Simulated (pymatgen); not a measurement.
# What a change of the lattice constants does to the lines of Li₂VGeO₅

Li₂VGeO₅ (space group P4/nmm, No. 129); a = 6.598 Å and c = 4.607 Å (computed by DFT). Kinematic patterns for Cu Kα₁ radiation (1.5406 Å), computed for this cell and for copies with all axes scaled by −2.0 % and +2.0 %.

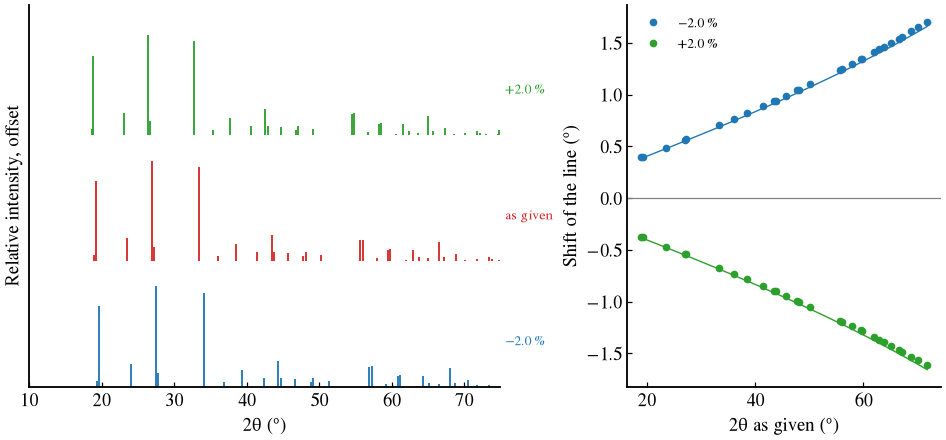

When every axis shrinks by 2.0 %, (110) at 19.00° moves by 0.39° and (412) at 71.76° by 1.70°. Differentiating Bragg's law gives Δ(2θ) = −2 tan θ · Δd/d (the curves on the right), so the same strain shifts lines at high angles most. That's why lattice constants are best taken from them. The run says nothing on whether this crystal structure is the stable one.

Run times and hardware (pymatgen, X-ray powder pattern, Li2VGeO5): 3 runs, 1.2 to 1.3 s each, on 1 thread of Arm Neoverse V2, shared host.
